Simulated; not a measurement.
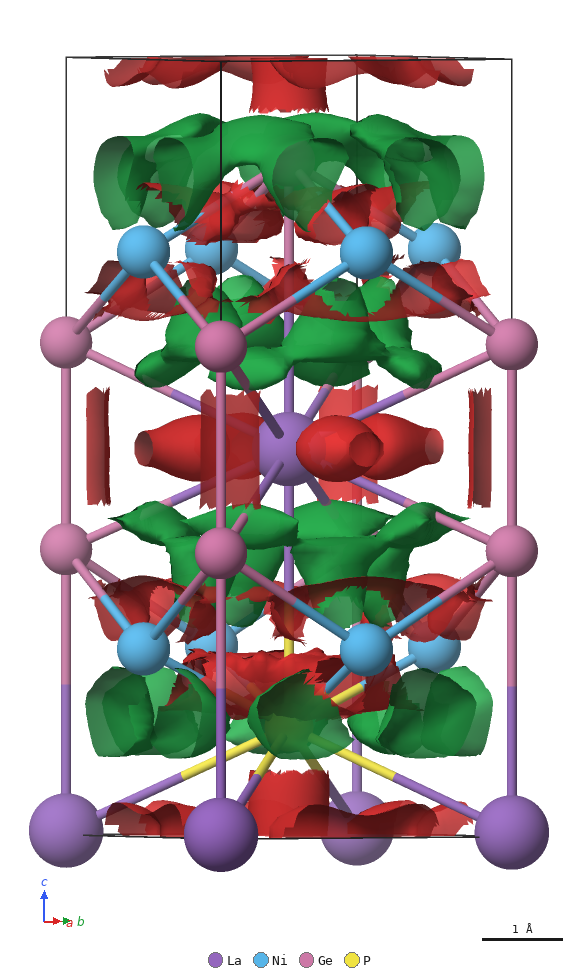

La2Ni4Ge3P. Density of the crystal less the densities of its La sublattice and of the rest (Ni, Ge and P), each computed alone with the atoms in place (the rest with spin, the La sublattice without): green surfaces at +0.02 and red ones at −0.02 e/Å³, in the conventional cell seen at an oblique angle (the regions close to the nuclei are left out). Cores are masked to 1.0 Å (La), 0.8 Å (Ni), 0.8 Å (Ge) and 0.8 Å (P).

Space group P4mm; computed without spin polarisation. The cell comes from a database of computed structures, not from a measurement.

Computed with DFT PBE, scalar-relativistic, plane waves, PAW.

In a PAW calculation such maps are meaningful between the atoms, not at the nuclei.

```yaml
crystal:
  lattice:
    - [4.15983, 0.00000, 0.00000]
    - [0.00000, 4.15983, 0.00000]
    - [0.00000, 0.00000, 9.81709]
  atoms:
    - { symbol: La, position: [0.00000, 0.00000, 0.00555] }
    - { symbol: La, position: [0.50000, 0.50000, 0.49740] }
    - { symbol: Ni, position: [0.00000, 0.50000, 0.24187] }
    - { symbol: Ni, position: [0.50000, 0.00000, 0.75240] }
    - { symbol: Ni, position: [0.50000, 0.00000, 0.24187] }
    - { symbol: Ni, position: [0.00000, 0.50000, 0.75240] }
    - { symbol: Ge, position: [0.00000, 0.00000, 0.63312] }
    - { symbol: Ge, position: [0.00000, 0.00000, 0.36747] }
    - { symbol: Ge, position: [0.50000, 0.50000, 0.86814] }
    - { symbol: P, position: [0.50000, 0.50000, 0.13979] }
```

How does charge move when the La sublattice is put in?

Answer. Over the whole cell, outside the masked cores, the largest gain, 0.05 e/Å³, lies 1.0 Å from a nickel nucleus, and the largest loss lies at the edge of the masked core of P.
About 0.6 e is rearranged for each La atom.
By Bader's partition La carries +1.46 e, so it gives electrons to the rest.

How much energy binds the La sublattice to the rest, with both frozen?

Answer. E(crystal) − E(La sublattice) − E(rest) is −5.7 eV for each La atom (negative: bound). The references are the frozen sublattices, not the elements, so this isn't a formation energy. A moment in a sublattice run without spin would make it less negative.

Run times: 2.9 min (whole crystal), 5.6 min (the rest) and 15 s (sublattice La), on 2 threads of Arm Neoverse N1, with other jobs on the host.
